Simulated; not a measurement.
**Debugging a many-body input for SnS2 (P-3m1)**

A first try at the G0W0 gap of SnS2 (P-3m1), what the program said, and an input that works.

Calculated with an electronic-structure code; G0W0 on PBE, plane waves, PAW.

### Step 1. Starting point

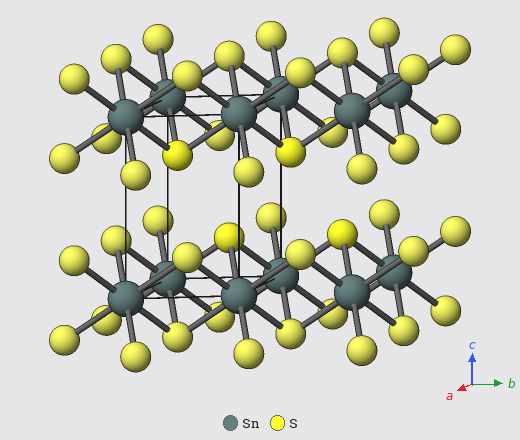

The cell as given, slightly off an axis (tin teal, sulfur yellow). 1×2×1 cells are drawn. Some periodic images of atoms are drawn too.

Structure file:

```cif
data_structure
_symmetry_space_group_name_H-M 'P-3m1'
_symmetry_Int_Tables_number 164
_cell_length_a 3.6456
_cell_length_b 3.6456
_cell_length_c 5.8934
_cell_angle_alpha 90.000
_cell_angle_beta 90.000
_cell_angle_gamma 120.000
_cell_volume 67.83
loop_
_atom_site_label
_atom_site_type_symbol
_atom_site_symmetry_multiplicity
_atom_site_Wyckoff_symbol
_atom_site_fract_x
_atom_site_fract_y
_atom_site_fract_z
_atom_site_occupancy
Sn1 Sn 1 a 0.00000 0.00000 0.00000 1
S1 S 2 d 0.33333 0.66667 0.25224 1
```

Geometry: measured lattice cell, ions relaxed with PBE; the structure entry is the Materials Project's. The runs that relaxed it are not among those shown. The default PAW set here is soft_2. Its files were made with PBE.

### Step 2. First try

input.yaml reads:

```yaml
crystal:
  lattice:
    - [3.6456, 0.0, 0.0]
    - [-1.8228, 3.157182, 0.0]
    - [0.0, 0.0, 5.8934]
  atoms:
    - { symbol: Sn, position: [0.0, 0.0, 0.0] }
    - { symbol: S, position: [0.3333333333, 0.6666666667, 0.252241485] }
    - { symbol: S, position: [0.6666666667, 0.3333333333, 0.747758515] }
kpoints:
  mp_grid: { grid: [1, 1, 1] }
hamiltonian:
  xc: pbe
scf:
  occupations: { method: fixed }
gw:
  n_empty_bands: 110
  ecut_chi: 80
  qp_bands: [v2, c2]
  qp_kpoints: band_edges
  screening: { model: contour_deformation }
```

Run with:

```sh
> dft run input.yaml --threads 3 --pin off --max-ram 92160MiB --backend cuda --events-out ev --progress --plain --runs-dir out --devices 1 --max-vram 13GiB
```

Numbers of over 12 decimals in the logs are rounded to 6 here.

The log of the run:

```text
GPUs: using 1 of 1 available (devices: 1).
Engine: dft, x86_64-unknown-linux-gnu
Pseudopotentials: kind: paw
Pseudopotential: Sn, paw, valence charge 14, recommended cutoff 420 eV (normal), Sn.paw
Pseudopotential: S, paw, valence charge 6, recommended cutoff 420 eV (normal), S.paw
Functional definition: PBE
  parameter kappa = 0.804
  parameter beta = 0.066725
  exchange = pbe_x(kappa = kappa, mu = beta*pi^2/3)
  correlation = pbe_c(beta = beta)
device memory: the entry about to start is reckoned to put 0.4 GiB on a device that reports 31.6 GiB free (of which the cap on the GPU budget leaves the run 13.0 GiB)
GPU FFT provider: cuFFT
GPU libraries: cuBLAS 13.8.2, cuFFT 12.4.0, cuSOLVER 12.3.4
Crystal: 3 atoms, lattice volume = 67.832 Å³
Basis set: ecut = 420 eV, 1315 PW (Γ)
Bands: 17, of which v1, the nominal top of the filled ones, is band 13 counted from 1 (12 counted from 0)
Symmetry: 12 space group operations
Space group: P-3m1 (ITA 164), of the structure as read, at distance tolerance 4.1e-5 Å
k-points: 1
Non-local potential: Sn, projectors of the file, l = 0: 2, l = 1: 2, l = 2: 2, l = 3: 2
Non-local potential: S, projectors of the file, l = 0: 2, l = 1: 2, l = 2: 2
PAW form: soft (Blöchl's): semilocal exchange-correlation on the pseudo side does not see the compensation charge
PAW one-centre angular grid: Sn, 590 points (default); XC on 64 Gauss nodes
PAW one-centre angular grid: S, 110 points (default); XC on 64 Gauss nodes
Initial density: superposition of atomic densities (neutral atoms: chi_scale 0, normalization atom), corrected by the library's trained network
Initial wavefunctions: pseudopotential atomic-orbital guess
GPU buffer pool allocated for 25000 grid points (all kernels)
GPU transforms: local potential and band sums: pruned to the plane-wave sphere, on 25×25×40
Functional: x = pbe(κ = 0.804, μ = 0.219515), c = pbe(β = 0.066725)
SCF iter   1: F=—  HF=-7816.421365 eV  |F-HF|=—  |Δ(HF+E_count)|=         —  Δρ=5.79e-2  dr2=3.53e0  ethr=1.77e-3  ⟨swp⟩=5.0  Hψ=79  notcnv=0  defer=2
preconditioner: auto → Resta (q_TF=auto, 2.325 Å⁻¹)  ε∞=3.4  [insulator: Δε(μ)=1.928 eV  Ē_g=14.705 eV  n_scr=22 (ndim 8)  ℏωp=23.0 eV  f_vac=0.022  ε∞_Penn≈3.4]
SCF iter   2: F=—  HF=-7815.588322 eV  |F-HF|=—  |Δ(HF+E_count)|=   8.33e-1  Δρ=2.38e-2  dr2=3.50e-1  ethr=1.77e-3  ⟨swp⟩=3.0  Hψ=36  notcnv=0  defer=2
SCF iter   3: F=—  HF=-7815.585130 eV  |F-HF|=—  |Δ(HF+E_count)|=   3.19e-3  Δρ=9.98e-3  dr2=5.71e-2  ethr=1.34e-3  ⟨swp⟩=3.0  Hψ=26  notcnv=0  defer=2
SCF iter   4: F=—  HF=-7815.608492 eV  |F-HF|=—  |Δ(HF+E_count)|=   2.34e-2  Δρ=1.65e-3  dr2=2.07e-3  ethr=2.19e-4  ⟨swp⟩=2.0  Hψ=27  notcnv=0  defer=2
SCF iter   5: F=—  HF=-7815.610321 eV  |F-HF|=—  |Δ(HF+E_count)|=   1.83e-3  Δρ=4.06e-4  dr2=1.13e-4  ethr=7.95e-6  ⟨swp⟩=2.0  Hψ=27  notcnv=0  defer=2
SCF iter   6: F=—  HF=-7815.610470 eV  |F-HF|=—  |Δ(HF+E_count)|=   1.49e-4  Δρ=1.06e-4  dr2=5.90e-6  ethr=4.35e-7  ⟨swp⟩=2.0  Hψ=32  notcnv=0  defer=2
SCF iter   7: F=—  HF=-7815.610478 eV  |F-HF|=—  |Δ(HF+E_count)|=   8.30e-6  Δρ=2.12e-5  dr2=3.21e-7  ethr=2.27e-8  ⟨swp⟩=2.0  Hψ=25  notcnv=0
SCF iter   8: F=-7815.610479 eV  HF=-7815.610479 eV  |F-HF|=2.60e-8  |Δ(HF+E_count)|=   7.30e-7  Δρ=3.68e-6  dr2=8.86e-9  ethr=3.85e-10  ⟨swp⟩=5.0  Hψ=71  notcnv=0
SCF 1 converged in 8 iterations: F = -7815.610479 eV  dr2 = 8.86e-9
[...]
device memory: the entry about to start is reckoned to put 0.5 GiB on a device that reports 30.7 GiB free (of which the cap on the GPU budget leaves the run 13.0 GiB)
NSCF: frozen V_eff on 1 k-points
[...]
device memory: the entry about to start is reckoned to put 0.9 GiB on a device that reports 30.7 GiB free (of which the cap on the GPU budget leaves the run 13.0 GiB)
NSCF: frozen V_eff on 1 k-points
G₀W₀ screening: q 1/1
G₀W₀ self-energy: k 1/1
device memory: the entry about to start is reckoned to put 0.3 GiB on a device that reports 30.5 GiB free (of which the cap on the GPU budget leaves the run 13.0 GiB)
NSCF: frozen V_eff on 1 k-points
device memory: the entry about to start is reckoned to put 0.3 GiB on a device that reports 30.5 GiB free (of which the cap on the GPU budget leaves the run 13.0 GiB)
NSCF: frozen V_eff on 1 k-points
device memory: the entry about to start is reckoned to put 0.3 GiB on a device that reports 30.5 GiB free (of which the cap on the GPU budget leaves the run 13.0 GiB)
NSCF: frozen V_eff on 1 k-points
device memory: the entry about to start is reckoned to put 0.3 GiB on a device that reports 30.5 GiB free (of which the cap on the GPU budget leaves the run 13.0 GiB)
NSCF: frozen V_eff on 1 k-points
device memory: the entry about to start is reckoned to put 0.3 GiB on a device that reports 30.5 GiB free (of which the cap on the GPU budget leaves the run 13.0 GiB)
NSCF: frozen V_eff on 1 k-points
device memory: the entry about to start is reckoned to put 0.3 GiB on a device that reports 30.5 GiB free (of which the cap on the GPU budget leaves the run 13.0 GiB)
NSCF: frozen V_eff on 1 k-points
device memory: the entry about to start is reckoned to put 0.3 GiB on a device that reports 30.5 GiB free (of which the cap on the GPU budget leaves the run 13.0 GiB)
NSCF: frozen V_eff on 1 k-points
SCF converged after 8 iterations
Free energy (F): -7815.610479 eV
Harris-Foulkes:  -7815.610479 eV  (|F-HF|=2.60e-8)
Internal energy: -7815.610479 eV  (E = F + TS)
E sigma→0 (E₀):  -7815.610479 eV
Fermi energy:    7.379725 eV
--- Per-component energies (eV) ---
  E_band       = -100.237569
  E_kinetic    = 430.382887
  E_local      = -1588.594625  (includes V_loc(G=0)·N_el)
  E_nonlocal   = 25.569362
  E_hartree    = 843.087649
  E_xc         = -579.088976
  E_vxc        = -274.502170  (∫ρ·V_xc dr)
  E_paw        = -5346.355446  (= ΣΔE_a)
  E_vpaw       = -379.269734  (= ΣTr[D̂ρ^β])
  E_aug_tail   = 0.000003  (compensation charges beyond the density's cutoff)
  E_ewald      = -1600.611332
  E_smearing   = -0.000000  (= −TS)
  E_closure    = -0.000000  (closes the sum)
  Σ components = -7815.610479   (vs F -7815.610479, Δ=0.00e0)
--- Band table (eV) ---
  k-point 0: bands = [... 9 lower, 6.7383, 7.1408, 7.1408, 7.3797, 8.8882, 10.5562, 12.1725, 12.1725]
--- G₀W₀: contour deformation, 6 samples at zero and on the imaginary axis and 1 off it, 1 q-point, 110 empty bands' worth ---
  eigenvalues of the whole cell's RPA ε∞ on this k-mesh (on a slab, of 1 + 4πα/V) = 44.8155, 69.9155, 69.9155; static W/v taken at q = 0 is 0.014015
  bands read: the sum over 123 bands ends inside a degenerate multiplet in 1 slot, whose members it reads at an even weight; the widest, k=0: bands 123 to 124 (counted from 1) at 1/2 each
  gw.qp_kpoints: band_edges: 1 of 1 stored k-point solved, in 1 pass; an edge of the gap read off the rows below is read off those points alone
  `?` marks the rows in doubt; gw_qp.tsv's column doubts and the gw_qp event give each row's grounds
    ik  band        ε_KS         Σx   Σc(E_QP)       V_xc       Z   E_QP_lin       E_QP  E_QP is
     0    12      7.1408   -20.6489     4.6336   -15.8753  0.7426     7.0006     7.0009  root
     0    13      7.3797   -19.2023     3.6120   -15.5787  0.7704     7.3681     7.3681  root
     0    14      8.8882    -9.4118    -5.8362   -15.3516  0.7705     8.9919     8.9918  root
     0    15     10.5562    -5.6898    -6.4104   -11.7315  0.9631    10.1389    10.1876  root ?
```

Elapsed: 5.7 s, on 1 × NVIDIA H100 80GB HBM3 (shared by 6 runs) with 3 threads of AMD EPYC 7R13 (Zen 3), shared host; peak memory 1 GiB.

Reading the cycles: dr2 is the Hartree energy of the density residual (eV), the measure of convergence; HF is the Harris–Foulkes estimate of the energy, which meets the free energy F at convergence.

**What went wrong?**

The run ended normally, though the input holds a fault or crude settings.

The fault: G0W0 on a mesh far too coarse. So few points can't sample the density or the screening, and the band edges may lie elsewhere in the zone.

It printed a gap of 1.62 eV, which is an artefact of the settings.

### Step 3. A better input

Now the one-shot GW correction: screening in the RPA, then the self-energy of the levels asked for.

input.yaml: that of step 2 with these lines changed.

```diff
@@ -10,3 +10,3 @@
 kpoints:
-  mp_grid: { grid: [1, 1, 1] }
+  mp_grid: { grid: [6, 6, 4] }
 hamiltonian:
@@ -16,4 +16,4 @@
 gw:
-  n_empty_bands: 110
-  ecut_chi: 80
+  n_empty_bands: 202
+  ecut_chi: 120
   qp_bands: [v2, c2]
```

The log of the run:

```text
GPUs: using 1 of 1 available (devices: 1).
[...]
GPU FFT provider: cuFFT
GPU libraries: cuBLAS 13.8.2, cuFFT 12.4.0, cuSOLVER 12.3.4
Crystal: 3 atoms, lattice volume = 67.832 Å³
Basis set: ecut = 420 eV, 1315 PW (Γ)
Bands: 17, of which v1, the nominal top of the filled ones, is band 13 counted from 1 (12 counted from 0)
[... 1 set-up line as in the run before ...]
[...]
k-points: 24 of 144
[...]
GPU buffer pool allocated for 25000 grid points (all kernels)
[...]
SCF iter   1: F=—  HF=-7829.408955 eV  |F-HF|=—  |Δ(HF+E_count)|=         —  Δρ=1.10e-3  dr2=6.12e-4  ethr=1.77e-3  ⟨swp⟩=5.0  Hψ=1925  notcnv=0  defer=43
[...]
SCF iter   7: F=-7829.408598 eV  HF=-7829.408598 eV  |F-HF|=1.43e-8  |Δ(HF+E_count)|=   9.89e-8  Δρ=5.03e-6  dr2=1.80e-8  ethr=3.85e-10  ⟨swp⟩=6.7  Hψ=1771  notcnv=0
SCF 1 converged in 7 iterations: F = -7829.408598 eV  dr2 = 1.80e-8
[...]
0    12      6.2068   -18.2906     1.9483   -15.8787  0.7332     5.7384     5.7432  root
     0    13      6.5255   -18.4368     2.1353   -15.7734  0.7348     5.9918     5.9973  root
     0    14      8.4561   -11.7453    -3.5156   -15.5567  0.7801     8.7527     8.7518  root
     0    15     10.2356    -7.8060    -4.1450   -12.1892  0.7899    10.4745    10.4737  root
     1    12      6.2874   -18.3270     1.9039   -15.9604  0.7352     5.8202     5.8247  root
     1    13      6.2874   -18.3270     1.9039   -15.9604  0.7352     5.8202     5.8247  root
     1    14      9.1697   -12.2239    -3.5948   -16.1490  0.7686     9.5015     9.5000  root
     1    15     10.2753    -7.9555    -4.1634   -12.3630  0.7889    10.5203    10.5194  root
[...]
23    12      6.1881   -18.2315     2.1369   -15.5682  0.7312     5.6555     5.6618  root
    23    13      6.1881   -18.2315     2.1369   -15.5682  0.7312     5.6555     5.6618  root
    23    14      9.5320   -11.8486    -4.0087   -16.2970  0.7406     9.9774     9.9717  root
    23    15     11.8056    -7.6780    -4.3996   -12.3767  0.7817    12.1064    12.1047  root
[key lines of the parts left out:]
SCF converged after 7 iterations
Free energy (F): -7829.408598 eV
Fermi energy:    6.525450 eV
```

Run time: 42 s. Hardware: 1 × NVIDIA H100 80GB HBM3 (shared by 6 runs) with 3 threads; peak memory 1.4 GiB.

Numbers from this step:

| Item | Value |
| --- | --- |
| bands summed | 215 |
| RPA ε∞ on this mesh (eigenvalues) | 6.073, 8.598, 8.598 |
| plane waves in the screening matrix | 197 |
| q-points in the mesh | 144 |
| G0W0 gap on the mesh | 2.252 eV |
| k of the valence top | 0, 0, 0 |
| k of the conduction bottom | 0, -0.5, 0.25 |
| starting gap on the mesh | 1.453 eV |
| Z at the valence top | 0.7348 |
| Z at the conduction bottom | 0.7726 |
| least direct G0W0 gap on the computed points | 2.663 eV |

The gap on the mesh goes from 1.45 eV to 2.25 eV, a correction of +0.80 eV. Between the two edge states, bare exchange in place of the xc potential would open the gap by 6.28 eV, and correlation takes back 5.48 eV.

### Step 4. What came out

- first try: converged after 5.7 s
- better run: G0W0 gap on the mesh 2.25 eV (6×6×4 mesh, 202 empty bands, screening to 120 eV)

**Reading.** The second run differs in: mesh, empty bands and screening cutoff (eV). Bands and cutoff are finite, so the gap is not at the basis limit. The miss can reach some tenths of an eV and take either sign; the mesh is an error of its own. The many-body steps are scalar-relativistic: spin-orbit coupling is not in them.

[Paths, hosts, dates, memory and timing lines, banners, echoed tables and standing remarks are left out of the program output.]

[Logs are printed without paths, hosts, clocks, repeated set-up lines and the standing remarks that a program may print on its own settings, such as how far it seeks lower states.]

[Runs of the session that timed out or met a known fault of the program may be left out.]

[Cells called generated may have been cut or substituted from an entry of the Crystallography Open Database or the Materials Project.]

[Hosts, paths, dates, database ids (printed as entryN), source tags and the programs' standing remarks are cut or masked in the printed files.]
